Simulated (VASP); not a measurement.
## Ge2Sb2Te5: formation energy of Bi on the Te site

How easily does Bi on the Te site form in Ge2Sb2Te5? The host is relaxed first, then a supercell is run with and without the defect. The start is a computed cell from the Materials Project.

Method: PBEsol; plane waves and PAW (Te, Sb, Ge), in the first sound run; inputs show where later runs differ, in VASP 6.6.1.

## (1) The host crystal

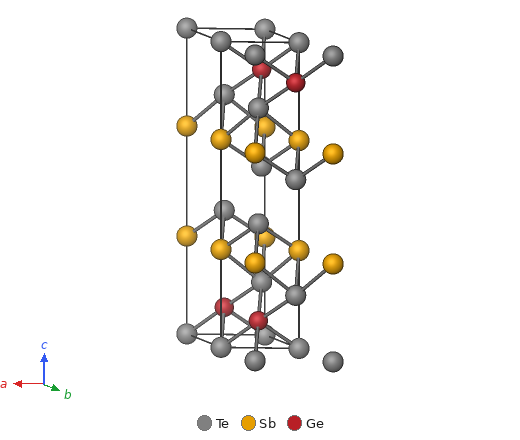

The starting structure, seen from a free direction (tellurium grey, antimony orange, germanium red). 1×2×1 cells are drawn. Bonds to atoms that aren't drawn are left out. Some periodic images of atoms are drawn too.

As a file:

```cif
data_structure
_symmetry_space_group_name_H-M 'P-3m1'
_symmetry_Int_Tables_number 164
_cell_length_a 4.2941
_cell_length_b 4.2941
_cell_length_c 17.1013
_cell_angle_alpha 90.000
_cell_angle_beta 90.000
_cell_angle_gamma 120.000
_cell_volume 273.09
loop_
_atom_site_label
_atom_site_type_symbol
_atom_site_symmetry_multiplicity
_atom_site_Wyckoff_symbol
_atom_site_fract_x
_atom_site_fract_y
_atom_site_fract_z
_atom_site_occupancy
Te1 Te 2 d 0.66667 0.33333 0.41989 1
Te2 Te 2 d 0.33333 0.66667 0.20154 1
Te3 Te 1 a 0.00000 0.00000 0.00000 1
Sb1 Sb 2 c 0.00000 0.00000 0.32007 1
Ge1 Ge 2 d 0.66667 0.33333 0.10290 1
```

## (2) Relaxing the host crystal

First cell and atoms are relaxed at a raised cutoff, so that later runs start from this functional's own cell.

The input, INCAR:

```
SYSTEM = Ge2Sb2Te5
PREC = Normal
ENCUT = 350
EDIFF = 1E-05
NELM = 120
ISMEAR = 0
SIGMA = 0.05
LREAL = Auto
ALGO = Fast
GGA = PS
NBANDS = 33
LORBIT = 11
LWAVE = .FALSE.
LCHARG = .FALSE.
KPAR = 2
NCORE = 2
LASPH = .TRUE.
IBRION = 2
NSW = 40
ISIF = 3
EDIFFG = -0.03
POTIM = 0.4
```

The input, POSCAR:

```
Ge2Sb2Te5
1.0
    4.2940644248      0.0000000000      0.0000000000
   -2.1470322124      3.7187688774      0.0000000000
    0.0000000000      0.0000000000     17.1013460000
Te Sb Ge
5 2 2
Direct
    0.6666666667      0.3333333333      0.4198920000
    0.3333333333      0.6666666667      0.5801080000
    0.3333333333      0.6666666667      0.2015420000
    0.6666666667      0.3333333333      0.7984580000
    0.0000000000      0.0000000000      0.0000000000
    0.0000000000      0.0000000000      0.3200680000
    0.0000000000      0.0000000000      0.6799320000
    0.6666666667      0.3333333333      0.1028950000
    0.3333333333      0.6666666667      0.8971050000
```

The input, KPOINTS:

```
Automatic mesh
0
Gamma
4 4 1
0 0 0
```

The projector-augmented-wave data sets are Te, Sb and Ge (PBE family, release 64).

Launch:

```console
$ mpirun -np 4 vasp_std
```

What it wrote:

```text
[banner, memory and clock lines left out]
running    4 mpi-ranks, on    1 nodes
 distrk:  each k-point on    2 cores,    2 groups
 distr:  one band on    2 cores,    1 groups

 POSCAR found type information on POSCAR TeSbGe
 POSCAR found :  3 types and       9 ions
|                                                                             |
|               ----> ADVICE to this user running VASP <----                  |
|                                                                             |
|     You enforced a specific xc type in the INCAR file but a different       |
|     [... a line on the potential file left out ...]
|     I HOPE YOU KNOW WHAT YOU ARE DOING!                                     |
|                                                                             |

 LDA part: xc-table for (Slater+PW92), standard interpolation
 POSCAR, INCAR and KPOINTS ok, starting setup
 FFT: planning ... GRIDC
 FFT: planning ... GRID_SOFT
 FFT: planning ... GRID
 WAVECAR not read
 entering main loop
       N       E                     dE             d eps       ncg     rms          rms(c)
DAV:   1     0.168848547173E+03    0.16885E+03   -0.13381E+04   264   0.842E+02
DAV:   2    -0.212882761590E+02   -0.19014E+03   -0.17786E+03   319   0.152E+02
DAV:   3    -0.373770373851E+02   -0.16089E+02   -0.15598E+02   325   0.457E+01
DAV:   4    -0.378383952379E+02   -0.46136E+00   -0.45719E+00   344   0.855E+00
DAV:   5    -0.378501402322E+02   -0.11745E-01   -0.11730E-01   335   0.130E+00    0.112E+01
RMM:   6    -0.376462159982E+02    0.20392E+00   -0.37291E-01   264   0.154E+00    0.689E+00
RMM:   7    -0.378256408408E+02   -0.17942E+00   -0.33973E-01   264   0.146E+00    0.291E+00
RMM:   8    -0.376158471362E+02    0.20979E+00   -0.13366E-01   265   0.969E-01    0.433E-01
RMM:   9    -0.376105419729E+02    0.53052E-02   -0.14153E-02   268   0.430E-01    0.204E-01
RMM:  10    -0.376106076926E+02   -0.65720E-04   -0.33657E-03   273   0.199E-01    0.698E-02
RMM:  11    -0.376106173147E+02   -0.96221E-05   -0.56851E-04   280   0.907E-02    0.444E-02
RMM:  12    -0.376106317643E+02   -0.14450E-04   -0.16103E-04   268   0.443E-02    0.208E-02
RMM:  13    -0.376106274253E+02    0.43390E-05   -0.35015E-05   208   0.206E-02
   1 F= -.37610627E+02 E0= -.37610625E+02  d E =-.376106E+02
 curvature:   0.00 expect dE= 0.000E+00 dE for cont linesearch  0.000E+00
 trial: gam= 0.00000 g(F)=  0.450E-02 g(S)=  0.217E+00 ort = 0.000E+00 (trialstep = 0.100E+01)
 search vector abs. value=  0.222E+00
 bond charge predicted
       N       E                     dE             d eps       ncg     rms          rms(c)
DAV:   1    -0.379709697642E+02   -0.36034E+00   -0.61794E+00   302   0.842E+00    0.409E+00
RMM:   2    -0.377808473565E+02    0.19012E+00   -0.35128E-01   264   0.224E+00    0.137E+00
RMM:   3    -0.377267509216E+02    0.54096E-01   -0.10850E-01   264   0.119E+00    0.592E-01
RMM:   4    -0.377117557266E+02    0.14995E-01   -0.27259E-02   266   0.591E-01    0.388E-01
RMM:   5    -0.377060552454E+02    0.57005E-02   -0.66175E-03   264   0.320E-01    0.327E-01
RMM:   6    -0.377040075383E+02    0.20477E-02   -0.59891E-03   264   0.271E-01    0.126E-01
RMM:   7    -0.377039443848E+02    0.63154E-04   -0.10585E-03   267   0.130E-01    0.114E-01
RMM:   8    -0.377039681925E+02   -0.23808E-04   -0.25068E-04   286   0.633E-02    0.114E-01
RMM:   9    -0.377039721148E+02   -0.39223E-05   -0.36035E-05   196   0.248E-02
   2 F= -.37703972E+02 E0= -.37703572E+02  d E =-.933447E-01
[... from here on, the cycles between the ionic steps are left out ...]
   3 F= -.37707382E+02 E0= -.37707164E+02  d E =-.967541E-01
   4 F= -.37712050E+02 E0= -.37711688E+02  d E =-.466816E-02
   5 F= -.37717039E+02 E0= -.37716292E+02  d E =-.965783E-02
   6 F= -.37714453E+02 E0= -.37712760E+02  d E =-.707139E-02
   7 F= -.37718295E+02 E0= -.37717224E+02  d E =-.109136E-01
   8 F= -.37719797E+02 E0= -.37718724E+02  d E =-.150155E-02
   9 F= -.37720285E+02 E0= -.37719182E+02  d E =-.199031E-02
  10 F= -.37720281E+02 E0= -.37719158E+02  d E =-.198591E-02
 curvature:  -1.94 expect dE=-0.626E-03 dE for cont linesearch -0.818E-07
 trial: gam= 0.19045 g(F)=  0.193E-03 g(S)=  0.129E-03 ort = 0.828E-05 (trialstep = 0.186E+01)
 search vector abs. value=  0.385E-03
 bond charge predicted
       N       E                     dE             d eps       ncg     rms          rms(c)
DAV:   1    -0.377208060089E+02   -0.52431E-03   -0.13837E-02   292   0.444E-01    0.122E-01
RMM:   2    -0.377207010796E+02    0.10493E-03   -0.94927E-04   264   0.111E-01    0.505E-02
RMM:   3    -0.377206734529E+02    0.27627E-04   -0.17097E-04   268   0.469E-02    0.298E-02
RMM:   4    -0.377206629646E+02    0.10488E-04   -0.31385E-05   188   0.214E-02    0.990E-03
RMM:   5    -0.377206621799E+02    0.78465E-06   -0.69149E-06   159   0.994E-03
  11 F= -.37720662E+02 E0= -.37719448E+02  d E =-.381125E-03
 trial-energy change:   -0.000381  1 .order   -0.000361   -0.000604   -0.000118
 step:   2.3154(harm=  2.3154)  dis= 0.00561  next Energy=   -37.720656 (dE=-0.375E-03)
 reached required accuracy - stopping structural energy minimisation
```

Elapsed: 30 s, on 4 MPI ranks of AMD EPYC 7R13 (Zen 3), shared host; peak memory 0.57 GiB.

The logs omit lines about the potential files and the build; timing stands in the text.

Parts of OUTCAR (step 2):

```text
ion  position               nearest neighbor table
   1  0.667  0.333  0.420-   6 3.01   6 3.01   6 3.01
   2  0.333  0.667  0.580-   7 3.01   7 3.01   7 3.01
   3  0.333  0.667  0.202-   8 3.00   8 3.00   8 3.00   6 3.20   6 3.20   6 3.20
   4  0.667  0.333  0.798-   9 3.00   9 3.00   9 3.00   7 3.20   7 3.20   7 3.20
   5  0.000  0.000  0.000-   8 3.04   9 3.04   8 3.04   9 3.04   8 3.04   9 3.04
   6  0.000  0.000  0.320-   1 3.01   1 3.01   1 3.01   3 3.20   3 3.20   3 3.20
   7  0.000  0.000  0.680-   2 3.01   2 3.01   2 3.01   4 3.20   4 3.20   4 3.20
   8  0.667  0.333  0.103-   3 3.00   3 3.00   3 3.00   5 3.04   5 3.04   5 3.04
   9  0.333  0.667  0.897-   4 3.00   4 3.00   4 3.00   5 3.04   5 3.04   5 3.04

  LATTYP: Found a hexagonal cell.
 ALAT       =     4.2940644248
 C/A-ratio  =     3.9825545936

 Subroutine GETGRP returns: Found 12 space group operations
 (whereof 12 operations were pure point group operations)

The static configuration has the point symmetry D_3d.

 Found      4 irreducible k-points:

   k-points           NKPTS =      4   k-points in BZ     NKDIM =      4   number of bands    NBANDS=     33

   dimension x,y,z NGX =    20 NGY =   20 NGZ =   80
   dimension x,y,z NGXF=    40 NGYF=   40 NGZF=  160

   ENCUT  =  350.0 eV  25.72 Ry    5.07 a.u.   6.55  6.55 26.09*2*pi/ulx,y,z

   NELECT =      48.0000    total number of electrons

 k-points in reciprocal lattice and weights: Automatic mesh
   0.00000000  0.00000000  0.00000000       0.062
   0.25000000 -0.00000000  0.00000000       0.375
   0.50000000 -0.00000000  0.00000000       0.188
   0.25000000  0.25000000  0.00000000       0.375

 average (electrostatic) potential at core
       1 -88.1579       2 -88.1579       3 -87.9761       4 -87.9761       5 -87.8949
       6 -86.7663       7 -86.7663       8 -30.4015       9 -30.4015

 E-fermi :   6.5806

 k-point     1 :       0.0000    0.0000    0.0000
  band No.  band energies     occupation
    ...
     20       5.0748      2.00000
     21       5.0748      2.00000
     22       5.3666      2.00000
     23       5.6749      2.00000
     24       6.5459      1.67297
     25       6.6299      0.16337
     26       6.6299      0.16337
     27       6.7087      0.00029
     28       7.3988      0.00000
     29       7.3988      0.00000
    ...

 k-point     2 :       0.2500   -0.0000    0.0000
  band No.  band energies     occupation
    ...
     20       4.5644      2.00000
     21       4.9254      2.00000
     22       5.2002      2.00000
     23       5.8192      2.00000
     24       5.9745      2.00000
     25       7.1324      0.00000
     26       7.3401      0.00000
     27       7.5306      0.00000
     28       8.1159      0.00000
     29       8.1292      0.00000
    ...

 k-point     3 :       0.5000   -0.0000    0.0000
  band No.  band energies     occupation
    ...
     20       4.3109      2.00000
     21       4.7585      2.00000
     22       4.8092      2.00000
     23       5.1555      2.00000
     24       5.7543      2.00000
     25       6.9457      0.00000
     26       7.4697      0.00000
     27       7.5218      0.00000
     28       7.7459      0.00000
     29       7.8128      0.00000
    ...

  Total        0.0238806      0.0238806      0.1329029      0.0000000     -0.0000000      0.0000000
  in kB        0.1475589      0.1475589      0.8212107      0.0000000     -0.0000000      0.0000000
  external PRESSURE =       0.3721095 kB  Pullay stress =       0.0000000 kB

  energy-cutoff  :      350.00
  volume of cell :      259.29
      direct lattice vectors                 reciprocal lattice vectors
     4.244342775  0.000000000  0.000000000     0.235607738  0.136028191  0.000000000
    -2.122171388  3.675708666 -0.000000000    -0.000000000  0.272056382  0.000000000
    -0.000000000 -0.000000000 16.620303849    -0.000000000  0.000000000  0.060167372

 POSITION                                       TOTAL-FORCE (eV/Angst)
 -----------------------------------------------------------------------------------
      2.12217      1.22524      6.99723         0.000000     -0.000000      0.010207
     -0.00000      2.45047      9.62307        -0.000000      0.000000     -0.010207
     -0.00000      2.45047      3.31781        -0.000000     -0.000000      0.005361
      2.12217      1.22524     13.30250         0.000000      0.000000     -0.005361
     -2.12217      3.67571     -0.00000         0.000000      0.000000      0.000000
      0.00000     -0.00000      5.30678        -0.000000      0.000000     -0.012585
     -0.00000     -0.00000     11.31352         0.000000     -0.000000      0.012585
      2.12217      1.22524      1.69043        -0.000000      0.000000     -0.015971
     -0.00000      2.45047     14.92988         0.000000     -0.000000      0.015971
 -----------------------------------------------------------------------------------
    total drift:                                0.000000      0.000000      0.000000

  FREE ENERGIE OF THE ION-ELECTRON SYSTEM (eV)
  ---------------------------------------------------
  free  energy   TOTEN  =       -37.7206621799 eV

  energy  without entropy=      -37.7182341641  energy(sigma->0) =      -37.71944817

 reached required accuracy - stopping structural energy minimisation

 total charge
# of ion       s       p       d       tot
------------------------------------------
    1        1.416   1.883   0.034   3.332
    2        1.416   1.883   0.034   3.332
    3        1.391   1.931   0.038   3.361
    4        1.391   1.931   0.038   3.361
    5        1.385   1.934   0.038   3.357
    6        1.288   0.987   0.052   2.326
    7        1.288   0.987   0.052   2.326
    8        1.327   0.782   0.055   2.165
    9        1.327   0.782   0.055   2.165
--------------------------------------------------
tot         12.230  13.101   0.395  25.725

[... 1 further part left out ...]
```

CONTCAR:

```
Ge2Sb2Te5
   1.00000000000000
     4.2443427752499066    0.0000000000000000    0.0000000000000000
    -2.1221713876249533    3.6757086657702831   -0.0000000000000000
    -0.0000000000000000   -0.0000000000000000   16.6203038486600860
  Te              Sb              Ge
     5     2     2
Direct
     0.6666666667000030    0.3333333332999970    0.4210052386387793
     0.3333333332999970    0.6666666667000030    0.5789947613612206
     0.3333333332999970    0.6666666667000030    0.1996236641339261
     0.6666666667000030    0.3333333332999970    0.8003763358660739
     0.0000000000000000    1.0000000000000000    0.0000000000000000
     0.0000000000000000    0.0000000000000000    0.3192951099565701
     0.0000000000000000    0.0000000000000000    0.6807048900434299
     0.6666666667000030    0.3333333332999970    0.1017084390119673
     0.3333333332999970    0.6666666667000030    0.8982915609880329
```

The gap is read on the k-mesh alone, so it is an upper bound where the band edges lie off the mesh. The gap is under twice the smearing width, so the edge states are partly filled and the run can't tell a small gap from a semimetal. The PAW data sets were made with PBE, which is usual practice but a small mismatch for other functionals. The data set Ge keeps the semicore shell frozen, which is cheaper and a little less accurate. The run keeps the 12 symmetry operations of its start, so it cannot find a distortion of lower symmetry.

Step by step:

```tsv
step	energy less that of the first step (eV)	largest force (eV/Å)	pressure (GPa)	volume (Å³)
1	0.0000	0.2339	-2.40	273.09
2	-0.0933	0.2419	0.51	258.96
3	-0.0968	0.1616	0.00	261.13
4	-0.1014	0.1069	0.03	260.71
5	-0.1064	0.0844	0.00	259.92
6	-0.1038	0.1545	0.09	258.35
7	-0.1077	0.0847	0.03	259.38
8	-0.1092	0.0586	0.01	259.52
9	-0.1097	0.0451	-0.03	259.64
10	-0.1097	0.0456	-0.04	259.66
11	-0.1100	0.0160	0.04	259.29
```

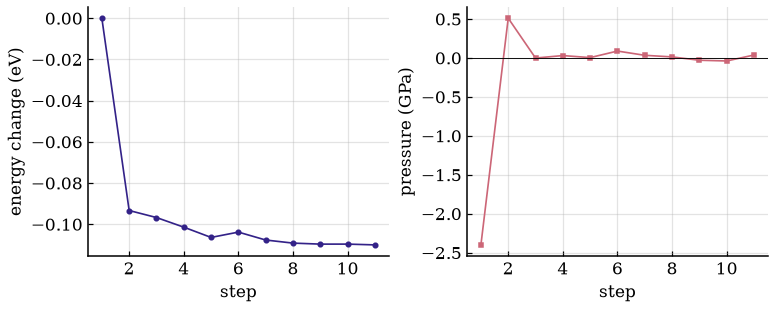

Energy and pressure along the relaxation.

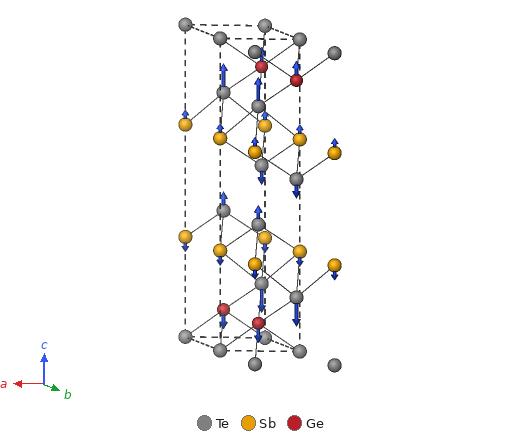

Displacements in the relaxation, exaggerated, measured against the changing cell; the longest in the cell stands for 0.03 Å. Bonds to atoms that aren't drawn are left out. 1×2×1 cells are drawn. Some periodic images of atoms are drawn too.

```tsv
conventional cell, symmetrised	before	after	change
a (Å)	4.294	4.244	-1.2 %
b (Å)	4.294	4.244	-1.2 %
c (Å)	17.101	16.620	-2.8 %
volume (Å³/atom)	30.34	28.81	-5.1 %
```

The atoms that moved most (Å, as changes of fractional coordinates times the final cell):

```tsv
atom	dx	dy	dz	length
Te4	0.000	0.000	0.032	0.032
Te3	0.000	0.000	-0.032	0.032
Ge8	0.000	0.000	-0.020	0.020
Ge9	0.000	0.000	0.020	0.020
Te1	0.000	0.000	0.019	0.019
Te2	0.000	0.000	-0.019	0.019
Sb7	0.000	0.000	0.013	0.013
Sb6	0.000	0.000	-0.013	0.013
```

The relaxed structure:

```xyz
9
Lattice="4.2443 0.0000 0.0000 -2.1222 3.6757 0.0000 0.0000 0.0000 16.6203" Properties=species:S:1:pos:R:3 pbc="T T T"
Te    2.1222    1.2252    6.9972
Te    0.0000    2.4505    9.6231
Te    0.0000    2.4505    3.3178
Te    2.1222    1.2252   13.3025
Te    0.0000    0.0000    0.0000
Sb    0.0000    0.0000    5.3068
Sb    0.0000    0.0000   11.3135
Ge    2.1222    1.2252    1.6904
Ge    0.0000    2.4505   14.9299
```

A gap read on the k-mesh alone can miss the band edges.

This step gave:

```yaml
electronic_steps: 70
electrons: 48
free_energy_toten: -37.72 eV
energy_at_zero_smearing: -37.72 eV
fermi_energy: 6.581 eV
metallic: no
gap_on_the_k_mesh: 0.08400 eV
least_direct_gap_on_the_k_mesh: 0.08400 eV
```

The run ended after 11 ionic steps, 0.110 eV below its first step, once forces and stress met EDIFFG = -0.03.

(Part 1 of 6 ends here.)

[Lines on the potential files, build, host, timing and source positions are cut from VASP's logs without a mark.]

[Logs are printed without paths, hosts, clocks, repeated set-up lines and the standing remarks that a program may print on its own settings, such as how far it seeks lower states.]

[Hosts, paths, dates, database ids (printed as entryN), source tags and the programs' standing remarks are cut or masked in the printed files.]

[Runs that stopped without an error message from VASP are left out.]

[In band tables of VASP the shares of atoms and orbitals are scaled to a sum of 1 inside the atoms' spheres.]
